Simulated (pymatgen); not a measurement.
# MgZn₂: powder lines when the lattice is scaled

MgZn₂ (space group P6₃/mmc, No. 194), with a = 5.150 Å and c = 8.480 Å. Kinematic patterns for Mo Kα radiation (0.7107 Å), computed for this cell and for copies with all axes scaled by −1.0 % and +2.0 %.

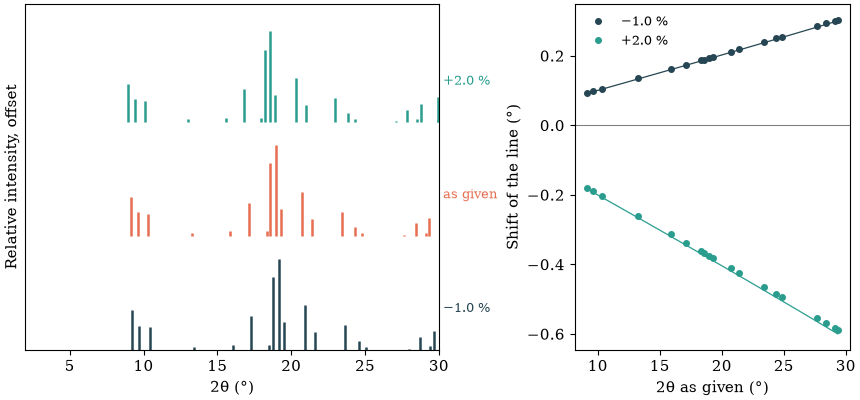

When every axis grows by 2.0 %, (100) at 9.14° moves by −0.18° and (302) at 29.35° by −0.59°. Differentiating Bragg's law gives Δ(2θ) = −2 tan θ · Δd/d (the curves on the right), so the same strain shifts lines at high angles most. That's why lattice constants are best taken from them.

Measured cost of the runs behind these results (pymatgen, X-ray powder pattern, MgZn2): 3 runs, 1.3 to 1.4 s each, on 1 thread of Arm Neoverse V2, shared host.
